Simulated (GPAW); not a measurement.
```xyz
2
Lattice="2.7608 0.0000 0.0000 -1.3804 2.3909 0.0000 0.0000 0.0000 4.4582" Properties=species:S:1:pos:R:3 pbc="T T T"
Re   -0.6669    2.0402    3.2951
Re    2.0473    0.3508    1.1631
```

Space group P-1; not relaxed (largest force 0.7 eV/Å); computed pressure about −8 GPa in this cell.

The calculation used GPAW Kohn-Sham DFT of a periodic cell, PBEsol with D4, PAW data sets made by gpaw-setup for the functional in GPAW 26.7.0.

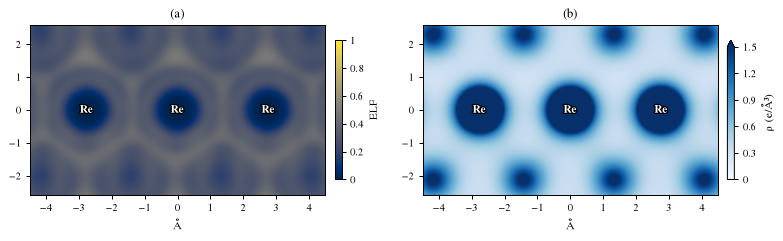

Re. (a) electron localisation function; (b) valence electron density on the (010) plane of the conventional cell.

Core electrons are frozen (PAW), and the valence fields are smoothed inside the atomic spheres.

> Read the bonding off the picture.

- Atoms in the plane: Re.
- Atoms just off the plane (Re, 0.7 Å away) can leave unmarked features too.
- Re–Re (2.76 Å): ρ is about 0.42 e/Å³ halfway; the ELF is about 0.35 at the midpoint.
- Between the atoms the lowest density in this plane is 0.3 e/Å³.

The GPAW run behind this (2 atoms in its input) took 4.2 min on one thread of Arm Neoverse N1. The host was shared, so the time is rough.
